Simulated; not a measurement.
# Bands, cutoff and cost in G0W0 for GaSe (layers cut from the bulk crystal)

Wanted: a G0W0 gap for GaSe (layers cut from the bulk crystal) that is converged in bands and cutoff, or an estimate of the limit.

Method: G0W0 on PBEsol, plane waves, PAW; PAW set soft_1.

## (1) The starting structure

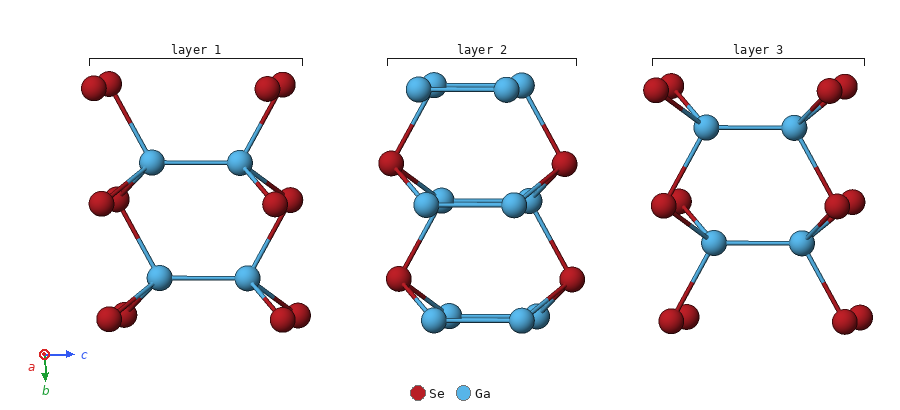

Start, viewed from the side, with the c axis across the page; selenium red, gallium blue. 1×2×1 cells are drawn. Bonds to atoms that aren't drawn are left out. Some periodic images of atoms are drawn too.

The cell holds 12 atoms: 6 Se and 6 Ga. Cell: a = 3.711 Å, b = 3.711 Å, c = 63.600 Å, α = 90.0°, β = 90.0°, γ = 120.0°. It derives from GaSe. Regions: layer 1, 4 atoms (2 Se and 2 Ga); layer 2, 4 atoms (2 Se and 2 Ga); layer 3, 4 atoms (2 Se and 2 Ga). Vacuum lies along c.

The structure was relaxed with PBEsol-D3(BJ). The runs that relaxed it are not among those shown. The Coulomb interaction is cut off across the vacuum.

## (2) 403 empty bands, screening to 38 eV

G0W0 replaces the xc potential by the self-energy, built once from these orbitals. Only a window of levels is corrected, while the sums run over the empty bands that the input names. This step takes PAW set soft_1 files.

File input.yaml:

```yaml
crystal:
  lattice:
    - [3.7106680848, 0.0, 0.0]
    - [-1.8553340424, 3.2135328265, 0.0]
    - [0.0, 0.0, 63.6]
  atoms:
    - { symbol: Se, position: [0.0, 0.0, 0.3410317014] }
    - { symbol: Ga, position: [0.3333333333, 0.6666666667, 0.3595742769] }
    - { symbol: Ga, position: [0.3333333333, 0.6666666667, 0.397545335] }
    - { symbol: Se, position: [0.0, 0.0, 0.4160549836] }
    - { symbol: Se, position: [0.3333333333, 0.6666666667, 0.4629330222] }
    - { symbol: Ga, position: [0.0, 0.0, 0.4814228174] }
    - { symbol: Ga, position: [0.0, 0.0, 0.5193525776] }
    - { symbol: Se, position: [0.3333333333, 0.6666666667, 0.5378389952] }
    - { symbol: Se, position: [0.0, 0.0, 0.583982584] }
    - { symbol: Ga, position: [0.6666666667, 0.3333333333, 0.6024594626] }
    - { symbol: Ga, position: [0.6666666667, 0.3333333333, 0.6404252341] }
    - { symbol: Se, position: [0.0, 0.0, 0.6589682986] }
  periodic: [true, true, false]
kpoints:
  mp_grid: { grid: [6, 6, 1] }
hamiltonian:
  xc: pbesol
  pseudopotentials: { kind: paw, paw: { folder: soft_1 }, xc_functional: pbe }
scf:
  occupations: { method: fixed }
gw:
  n_empty_bands: 403
  ecut_chi: 38
  qp_bands: [v4, c4]
  qp_kpoints: band_edges
  screening: { model: contour_deformation }
```

Command:

```sh
$ dft run input.yaml --threads 3 --pin off --max-ram 92160MiB --backend cuda --events-out ev --progress --plain --runs-dir out --devices 1 --max-vram 13GiB
```

Numbers of over 12 decimals in the logs are rounded to 6 here.

The log of the run:

```text
GPUs: using 1 of 1 available (devices: 1).
Engine: dft, x86_64-unknown-linux-gnu
Pseudopotentials: kind: paw
Pseudopotential: Se, paw, valence charge 16, recommended cutoff 420 eV (normal), soft_1/Se.paw
Pseudopotential: Ga, paw, valence charge 13, recommended cutoff 420 eV (normal), soft_1/Ga.paw
Functional definition: PBEsol
  exchange = pbesol_x
  correlation = pbesol_c
device memory: the entry about to start is reckoned to put 6.0 GiB on a device that reports 42.8 GiB free (of which the cap on the GPU budget leaves the run 13.0 GiB)
GPU FFT provider: cuFFT
GPU libraries: cuBLAS 13.8.2, cuFFT 12.4.0, cuSOLVER 12.3.4
Crystal: 12 atoms, lattice volume = 758.389 Å³
Basis set: ecut = 420 eV, 14901 PW (Γ)
Bands: 105, of which v1, the nominal top of the filled ones, is band 87 counted from 1 (86 counted from 0)
Symmetry: 6 space group operations
Space group: P3m1 (ITA 156), of the structure as read, at distance tolerance 9.1e-5 Å
k-points: 7 of 36 (time reversal used)
Non-local potential: Se, projectors of the file, l = 0: 2, l = 1: 2, l = 2: 3, l = 3: 1
Non-local potential: Ga, projectors of the file, l = 0: 2, l = 1: 2, l = 2: 3, l = 3: 1
PAW form: soft (Blöchl's): semilocal exchange-correlation on the pseudo side does not see the compensation charge
PAW frozen core: Se, regenerated for the run's functional, and the local potential with it (the file was generated under x = pbe(κ = 0.804, μ = 0.219515), c = pbe(β = 0.066725))
PAW frozen core: Ga, regenerated for the run's functional, and the local potential with it (the file was generated under x = pbe(κ = 0.804, μ = 0.219515), c = pbe(β = 0.066725))
PAW one-centre angular grid: Se, 590 points (default); XC on 64 Gauss nodes
PAW one-centre angular grid: Ga, 590 points (default); XC on 64 Gauss nodes
Initial density: superposition of atomic densities (neutral atoms: chi_scale 0, normalization atom)
Initial wavefunctions: pseudopotential atomic-orbital guess
GPU buffer pool allocated for 270000 grid points (all kernels)
GPU transforms: local potential and band sums: pruned to the plane-wave sphere, on 25×25×432
Functional: x = pbesol(κ = 0.804, μ = 0.123457), c = pbesol(β = 0.046)
iter 1 solved again at ethr=1.67e-3 eV; its pass at ethr=3.10e-3 eV (dr2=2.90e0 eV) is discarded
SCF iter   1: F=—  HF=-55011.748072 eV  |F-HF|=—  |Δ(HF+E_count)|=         —  Δρ=2.09e-2  dr2=2.93e0  ethr=1.67e-3  ⟨swp⟩=1.3  Hψ=3489  notcnv=0  defer=90
preconditioner: auto → Resta (q_TF=auto, 2.135 Å⁻¹)  ε∞=2.0  [insulator: Δε(μ)=1.501 eV  Ē_g=14.399 eV  n_scr=144 (ndim 8)  ℏωp=14.4 eV  f_vac=0.628  ε∞_Penn≈2.0  vacuum switching on, ρ_ref=1.5e-2 e/Å³]
SCF iter   2: F=—  HF=-55011.152553 eV  |F-HF|=—  |Δ(HF+E_count)|=   5.96e-1  Δρ=1.19e-2  dr2=7.02e-1  ethr=1.67e-3  ⟨swp⟩=2.4  Hψ=1073  notcnv=0  defer=96
SCF iter   3: F=—  HF=-55011.136417 eV  |F-HF|=—  |Δ(HF+E_count)|=   1.61e-2  Δρ=4.06e-3  dr2=3.12e-1  ethr=4.03e-4  ⟨swp⟩=4.0  Hψ=1445  notcnv=0  defer=112
SCF iter   4: F=—  HF=-55011.066297 eV  |F-HF|=—  |Δ(HF+E_count)|=   7.01e-2  Δρ=1.07e-3  dr2=1.77e-2  ethr=1.79e-4  ⟨swp⟩=3.1  Hψ=1116  notcnv=0  defer=112
SCF iter   5: F=—  HF=-55011.066398 eV  |F-HF|=—  |Δ(HF+E_count)|=   1.01e-4  Δρ=5.14e-4  dr2=2.56e-2  ethr=1.02e-5  ⟨swp⟩=3.7  Hψ=1217  notcnv=0  defer=112
SCF iter   6: F=—  HF=-55011.064045 eV  |F-HF|=—  |Δ(HF+E_count)|=   2.35e-3  Δρ=2.00e-4  dr2=1.04e-3  ethr=1.02e-5  ⟨swp⟩=3.0  Hψ=860  notcnv=0  defer=112
SCF iter   7: F=—  HF=-55011.064179 eV  |F-HF|=—  |Δ(HF+E_count)|=   1.34e-4  Δρ=1.04e-4  dr2=4.45e-4  ethr=5.96e-7  ⟨swp⟩=2.9  Hψ=1289  notcnv=0  defer=110
SCF iter   8: F=—  HF=-55011.064168 eV  |F-HF|=—  |Δ(HF+E_count)|=   1.09e-5  Δρ=6.58e-5  dr2=1.28e-4  ethr=2.56e-7  ⟨swp⟩=2.3  Hψ=772  notcnv=0  defer=107
SCF iter   9: F=—  HF=-55011.064182 eV  |F-HF|=—  |Δ(HF+E_count)|=   1.38e-5  Δρ=2.79e-5  dr2=1.92e-5  ethr=7.38e-8  ⟨swp⟩=3.1  Hψ=1216  notcnv=0  defer=106
SCF iter  10: F=—  HF=-55011.064181 eV  |F-HF|=—  |Δ(HF+E_count)|=   7.96e-7  Δρ=1.10e-5  dr2=2.48e-6  ethr=1.10e-8  ⟨swp⟩=2.4  Hψ=1143  notcnv=0  defer=100
SCF iter  11: F=—  HF=-55011.064182 eV  |F-HF|=—  |Δ(HF+E_count)|=   9.70e-8  Δρ=6.19e-6  dr2=1.08e-6  ethr=1.42e-9  ⟨swp⟩=3.0  Hψ=1379  notcnv=0  defer=100
SCF iter  12: F=-55011.064181 eV  HF=-55011.064181 eV  |F-HF|=6.80e-9  |Δ(HF+E_count)|=   8.27e-8  Δρ=1.71e-6  dr2=2.09e-8  ethr=5.75e-11  ⟨swp⟩=17.0  Hψ=4761  notcnv=0
SCF 1 converged in 12 iterations: F = -55011.064181 eV  dr2 = 2.09e-8
  greatest PAW one-centre occupation: 1.000 electrons in one spin orbital (limit 2), on the Se atom at site 7 (counted from 0), in its partial waves of l = 2
device memory: the entry about to start is reckoned to put 6.9 GiB (of the 7.2 GiB reckoned in all, the device holds 0.2 GiB already) on a device that reports 40.7 GiB free (of which the cap on the GPU budget leaves the run 12.8 GiB)
NSCF: frozen V_eff on 7 k-points
the band table was solved once the SCF had ended and its energy, with any forces and stress, was formed, with the checks that follow a solve (3480 applications of the Hamiltonian). They found nothing against the state; the energy, forces and stress were not computed again (output.eigenvalues in the input reference)
device memory: the entry about to start is reckoned to put 9.8 GiB on a device that reports 38.7 GiB free (of which the cap on the GPU budget leaves the run 13.0 GiB)
NSCF: frozen V_eff on 7 k-points
G₀W₀ screening: q 1/7
[... further progress lines ...]
SCF converged after 12 iterations
Free energy (F): -55011.064181 eV
Harris-Foulkes:  -55011.064181 eV  (|F-HF|=6.80e-9)
Internal energy: -55011.064181 eV  (E = F + TS)
E sigma→0 (E₀):  -55011.064181 eV
Fermi energy:    -5.224063 eV
--- Per-component energies (eV) ---
  E_band       = -4957.662347
  E_kinetic    = 1339.110487
  E_local      = -1924760.865112  (includes V_loc(G=0)·N_el)
  E_nonlocal   = -2672.257111
  E_hartree    = 962792.839868
  E_xc         = -885.766999
  E_vxc        = -879.796609  (∫ρ·V_xc dr)
  E_paw        = -24225.499412  (= ΣΔE_a)
  E_vpaw       = -3569.550723  (= ΣTr[D̂ρ^β])
  E_aug_tail   = -0.003517  (compensation charges beyond the density's cutoff)
  E_ewald      = 933390.149029
  E_core_change = 11.228586  (= ΣΔE_core)
  E_smearing   = -0.000000  (= −TS)
  E_closure    = 0.000000  (closes the sum)
  Σ components = -55011.064181   (vs F -55011.064181, Δ=0.00e0)
--- Band table (eV; the first three rows and the last of 7) ---
  k-point 0: bands = [... 83 lower, -6.1400, -6.1400, -5.9361, -5.2241, -3.8270, -3.3889, -2.9886, -2.7642, ... 14 higher]
  k-point 1: bands = [... 83 lower, -6.5104, -6.1715, -5.7385, -5.3614, -2.6321, -2.5841, -2.4959, -2.4423, ... 14 higher]
  k-point 2: bands = [... 83 lower, -7.1226, -6.5395, -6.4387, -6.3075, -3.6627, -3.3999, -3.2429, -3.1396, ... 14 higher]
  k-point 6: bands = [... 83 lower, -7.4435, -7.3402, -7.1745, -7.0209, -3.6896, -3.3481, -3.2927, -2.3925, ... 14 higher]
  ° read free of the cell's end (the report's vacuum.weakly_bound_levels)
--- G₀W₀: contour deformation, 6 samples at zero and on the imaginary axis and 2 off it, 36 q-points, 403 empty bands' worth ---
  eigenvalues of the whole cell's RPA ε∞ on this k-mesh (on a slab, of 1 + 4πα/V) = 1.3141, 3.9963, 3.9963; static W/v taken at q = 0 is 0.346596
  bands read: the sum over 490 bands ends inside a degenerate multiplet in 1 slot, whose members it reads at an even weight; the widest, k=0: bands 490 to 491 (counted from 1) at 1/2 each
  gw.qp_kpoints: band_edges: 7 of 7 stored k-points solved, in 1 pass; an edge of the gap read off the rows below is read off those points alone
    ik  band        ε_KS         Σx   Σc(E_QP)       V_xc       Z   E_QP_lin       E_QP  E_QP is
     0    84     -6.1400   -18.5327     2.0516   -16.3594  0.7671    -6.2618    -6.2615  root
     0    85     -6.1400   -18.5327     2.0516   -16.3594  0.7671    -6.2618    -6.2615  root
     0    86     -5.9361   -15.9788     1.5574   -14.2456  0.7653    -6.1125    -6.1119  root
     0    87     -5.2241   -16.2158     1.3171   -14.9302  0.7754    -5.1926    -5.1926  root
     0    88     -3.8270   -10.8753    -3.0468   -14.8592  0.7905    -2.8774    -2.8899  root
     0    89     -3.3889   -10.9079    -3.0099   -14.9211  0.7843    -2.3749    -2.3857  root
     0    90     -2.9886   -10.8623    -3.2393   -15.1343  0.7815    -1.9408    -1.9558  root
     0    91     -2.7642    -9.1169    -3.6149   -13.6936  0.7884    -1.7863    -1.8025  root
     1    84     -6.5104   -18.2951     2.1284   -16.0143  0.7652    -6.6632    -6.6628  root
     1    85     -6.1715   -16.1062     1.8165   -14.0585  0.7639    -6.4038    -6.4028  root
     1    86     -5.7385   -16.5144     1.7216   -14.6224  0.7671    -5.9093    -5.9089  root
     1    87     -5.3614   -16.8347     1.6168   -15.1462  0.7728    -5.4331    -5.4330  root
     1    88     -2.6321   -10.3762    -3.3871   -14.7789  0.7797    -1.5975    -1.6166  root
     1    89     -2.5841    -9.4379    -3.4620   -13.8279  0.7806    -1.6399    -1.6561  root
     1    90     -2.4959    -9.0788    -3.4671   -13.4706  0.7782    -1.5528    -1.5711  root
     1    91     -2.4423    -8.9161    -3.4888   -13.3162  0.7772    -1.5129    -1.5309  root
     2    84     -7.1226   -18.0233     2.2981   -15.5188  0.7588    -7.3299    -7.3291  root
     2    85     -6.5395   -16.1200     1.8603   -14.0686  0.7619    -6.7311    -6.7306  root
     2    86     -6.4387   -16.1695     1.8313   -14.1212  0.7606    -6.6567    -6.6558  root
     2    87     -6.3075   -16.2545     1.7941   -14.2843  0.7637    -6.4841    -6.4836  root
     2    88     -3.6627    -7.8277    -3.2761   -11.6948  0.7897    -3.0665    -3.0717  root
     2    89     -3.3999    -8.2019    -3.2621   -12.1303  0.7851    -2.7260    -2.7337  root
     2    90     -3.2429    -9.1640    -3.2654   -13.2640  0.7821    -2.3952    -2.4082  root
     2    91     -3.1396    -8.8699    -3.3284   -12.9800  0.7827    -2.3465    -2.3580  root
[...]
6    84     -7.4435   -15.6432     2.0265   -13.3522  0.7532    -7.7096    -7.7080  root
     6    85     -7.3402   -17.2505     2.5393   -14.4157  0.7370    -7.6380    -7.6357  root
     6    86     -7.1745   -16.6269     2.2070   -14.2012  0.7535    -7.3943    -7.3932  root
     6    87     -7.0209   -16.7910     2.1917   -14.3923  0.7554    -7.2288    -7.2280  root
     6    88     -3.6896    -7.0289    -3.2146   -10.6736  0.7883    -3.2567    -3.2594  root
     6    89     -3.3481    -7.3848    -3.2327   -11.0977  0.7824    -2.8640    -2.8679  root
     6    90     -3.2927    -7.4576    -3.2810   -11.2286  0.7823    -2.7985    -2.8027  root
     6    91     -2.3925    -9.9374    -3.5203   -14.4402  0.7770    -1.3914    -1.4100  root
```

Run time: 70 s. Hardware: 1 × NVIDIA H100 80GB HBM3 (shared by 6 runs) with 3 threads of AMD EPYC 7R13 (Zen 3), shared host; peak memory 2.6 GiB; 94 s of CPU time.

Numbers from this step:

- bands summed: 490
- plane waves in the screening matrix: 369
- q-points in the mesh: 36
- G0W0 gap on the mesh: 1.933 eV
- k of the valence top: 0, 0, 0
- k of the conduction bottom: 0.3333, 0.3333, 0
- starting gap on the mesh: 1.330 eV
- Z at the valence top: 0.7754
- Z at the conduction bottom: 0.7883
- least direct G0W0 gap on the computed points: 2.303 eV

The gap on the mesh goes from 1.33 eV to 1.93 eV, a correction of +0.60 eV, though a band edge has moved to another state.

## (3) 1008 empty bands, screening to 70 eV

Another rung: the empty bands reach about as high as the screening cutoff, so the two stay in balance.

Changes to input.yaml since step 2:

```diff
@@ -26,5 +26,6 @@
   occupations: { method: fixed }
+  convergence: { dr2_threshold: 1.0e-10 }
 gw:
-  n_empty_bands: 403
-  ecut_chi: 38
+  n_empty_bands: 1008
+  ecut_chi: 70.0
   qp_bands: [v4, c4]
```

The log of the run:

```text
GPUs: using 1 of 1 available (devices: 1).
[...]
GPU FFT provider: cuFFT
GPU libraries: cuBLAS 13.8.2, cuFFT 12.4.0, cuSOLVER 12.3.4
Crystal: 12 atoms, lattice volume = 758.389 Å³
Basis set: ecut = 420 eV, 14901 PW (Γ)
Bands: 105, of which v1, the nominal top of the filled ones, is band 87 counted from 1 (86 counted from 0)
[... 1 set-up line as in the run before ...]
[...]
k-points: 7 of 36 (time reversal used)
[...]
GPU buffer pool allocated for 270000 grid points (all kernels)
[...]
SCF iter  18: F=-55011.064181 eV  HF=-55011.064181 eV  |F-HF|=4.66e-10  |Δ(HF+E_count)|=  2.18e-11  Δρ=3.10e-8  dr2=2.76e-11  ethr=1.00e-12  ⟨swp⟩=16.9  Hψ=3673  notcnv=0
SCF 1 converged in 18 iterations: F = -55011.064181 eV  dr2 = 2.76e-11
[...]
NSCF: frozen V_eff on 7 k-points
[...]
WARN: eigensolver did not converge (k=4): 2 band(s) unlocked after 6 eigensolves, warm-restarted (20 sweeps on the last) at ethr=1.69e-11 eV (storage-precision floor; scheduled 1.00e-12 eV) (lowest unlocked band 1098, counted from 0; max residual 7.13e-4 eV among the unlocked bands, 7.13e-4 eV over every band; other slots of this pass that fall short are told together in one closing line; warning suppressed until the next SCF loop or pass starts)
G₀W₀ screening: q 1/7
[... further progress lines ...]
SCF converged after 18 iterations
Free energy (F): -55011.064181 eV
[...]
Internal energy: -55011.064181 eV  (E = F + TS)
E sigma→0 (E₀):  -55011.064181 eV
Fermi energy:    -5.224129 eV
[...]
0    84     -6.1401   -18.5327     1.7374   -16.3595  0.7619    -6.5790    -6.5758  root
     0    85     -6.1401   -18.5327     1.7374   -16.3595  0.7619    -6.5790    -6.5758  root
     0    86     -5.9362   -15.9788     1.2871   -14.2456  0.7609    -6.3872    -6.3822  root
     0    87     -5.2241   -16.2158     1.0069   -14.9302  0.7702    -5.5038    -5.5029  root
     0    88     -3.8271   -10.8753    -3.3098   -14.8592  0.7867    -3.1471    -3.1529  root
     0    89     -3.3890   -10.9079    -3.2946   -14.9211  0.7802    -2.6603    -2.6704  root
     0    90     -2.9886   -10.8623    -3.5319   -15.1344  0.7772    -2.2379    -2.2485  root
     0    91     -2.7643    -9.1169    -3.8675   -13.6936  0.7856    -2.0469    -2.0552  root
[...]
4    84     -7.3195   -17.2596     2.1437   -14.5943  0.7375    -7.8430    -7.8411  root *
     4    85     -6.1574   -16.3826     1.5242   -14.3713  0.7611    -6.6489    -6.6445  root *
     4    86     -6.0415   -16.6034     1.5160   -14.6078  0.7604    -6.5252    -6.5212  root *
     4    87     -5.9491   -16.6717     1.4883   -14.7262  0.7621    -6.4098    -6.4063  root *
     4    88     -2.5121    -8.2980    -3.6438   -12.4145  0.7767    -2.0354    -2.0394  root *
     4    89     -2.3516    -8.3209    -3.6369   -12.4446  0.7730    -1.8596    -1.8647  root *
     4    90     -2.2959    -9.5665    -3.7349   -13.9202  0.7703    -1.6698    -1.6770  root *
     4    91     -2.2378    -9.9193    -3.7398   -14.3237  0.7682    -1.5639    -1.5732  root *
[...]
6    88     -3.6896    -7.0289    -3.3502   -10.6736  0.7878    -3.3939    -3.3951  root
     6    89     -3.3482    -7.3848    -3.3734   -11.0977  0.7818    -3.0069    -3.0087  root
     6    90     -3.2927    -7.4576    -3.4275   -11.2286  0.7816    -2.9474    -2.9493  root
     6    91     -2.3925    -9.9374    -3.8172   -14.4402  0.7744    -1.6986    -1.7069  root
```

It took 2.2 min on 1 × NVIDIA H100 80GB HBM3 (shared by 6 runs) with 3 threads; peak memory 4.8 GiB.

Numbers from this step:

```yaml
bands_summed: 1095
plane_waves_in_the_screening_matrix: 1077
q_points_in_the_mesh: 36
g0w0_gap_on_the_mesh: 2.088 eV
k_of_the_valence_top: 0, 0, 0
k_of_the_conduction_bottom: 0, -0.5, 0
starting_gap_on_the_mesh: 1.330 eV
z_at_the_valence_top: 0.7702
z_at_the_conduction_bottom: 0.7873
least_direct_g0w0_gap_on_the_computed_points: 2.350 eV
```

Against the run with 6×6×1 mesh, 403 empty bands, screening to 38 eV, PAW set soft_1 files, the gap moves by +0.15 eV.

## (4) Convergence and cost

Times are wall times on 1 × NVIDIA H100 80GB HBM3 (shared by 6 runs) with 3 threads of AMD EPYC 7R13 (Zen 3), shared host, good to a factor of about two.

| mesh | files | frequency | bands summed | cutoff (eV) | start (eV) | G0W0 (eV) | time | host memory (GiB) |
| --- | --- | --- | --- | --- | --- | --- | --- | --- |
| 6×6×1 | PAW set soft_1 | contour deformation | 490 | 38 | 1.330 | 1.933 | 70 s | 2.6 |
| 6×6×1 | PAW set soft_1 | contour deformation | 1095 | 70 | 1.330 | 2.088 | 2.2 min | 4.8 |

How the two edges are built up, in eV (the quasiparticle level is the starting level plus Σx plus Σc less Vxc):

| run | edge | start | Σx | Σc | Vxc | Z | QP |
| --- | --- | --- | --- | --- | --- | --- | --- |
| 490 bands | valence top | -5.22 | -16.22 | 1.32 | -14.93 | 0.78 | -5.19 |
| 490 bands | conduction bottom | -3.69 | -7.03 | -3.21 | -10.67 | 0.79 | -3.26 |
| 1095 bands | valence top | -5.22 | -16.22 | 1.01 | -14.93 | 0.77 | -5.50 |
| 1095 bands | conduction bottom | -3.84 | -8.52 | -3.36 | -12.30 | 0.79 | -3.42 |

 Where G0W0 reorders the edges (490 bands and 1095 bands), the two states listed lie further apart at the start than the starting gap.

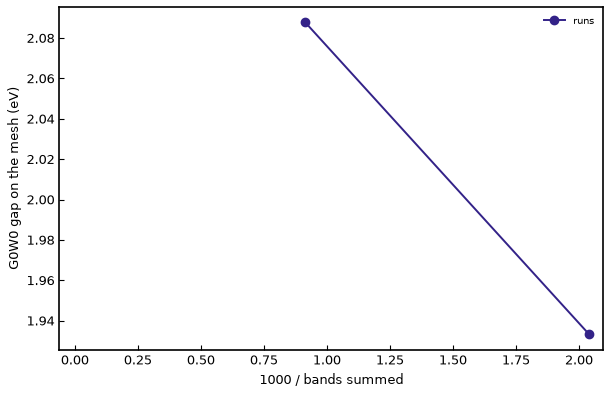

The gap against one over the number of bands.

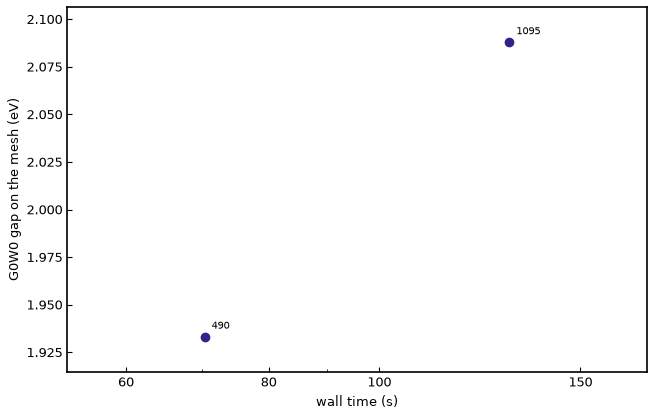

Result against wall time.

## (5) What came out

* 490 bands, 38 eV: 1.933 eV
* 1095 bands, 70 eV: 2.088 eV
* mesh and start: 6×6×1, PBEsol

From 490 to 1095 bands the gap moves by +0.15 eV. The states at the edges change along the series or lie close to crossing, so no limit is drawn from it. The 6×6×1 mesh misses a band edge: over a band path and its finer mesh (run apart) the PBEsol gap is 1.30 eV, so the G0W0 gap over the zone may lie about 0.03 eV below its value on the mesh. The mesh in the plane is coarse for a sheet; gap and any exciton binding can still move on denser ones. The many-body steps are scalar-relativistic: spin-orbit coupling is not in them.

[Paths, hosts, dates, memory and timing lines, banners, echoed tables and standing remarks are left out of the program output.]

[Logs are printed without paths, hosts, clocks, repeated set-up lines and the standing remarks that a program may print on its own settings, such as how far it seeks lower states.]

[Runs of the session that timed out or met a known fault of the program may be left out.]

[Cells called generated may have been cut or substituted from an entry of the Crystallography Open Database or the Materials Project.]

[Hosts, paths, dates, database ids (printed as entryN), source tags and the programs' standing remarks are cut or masked in the printed files.]
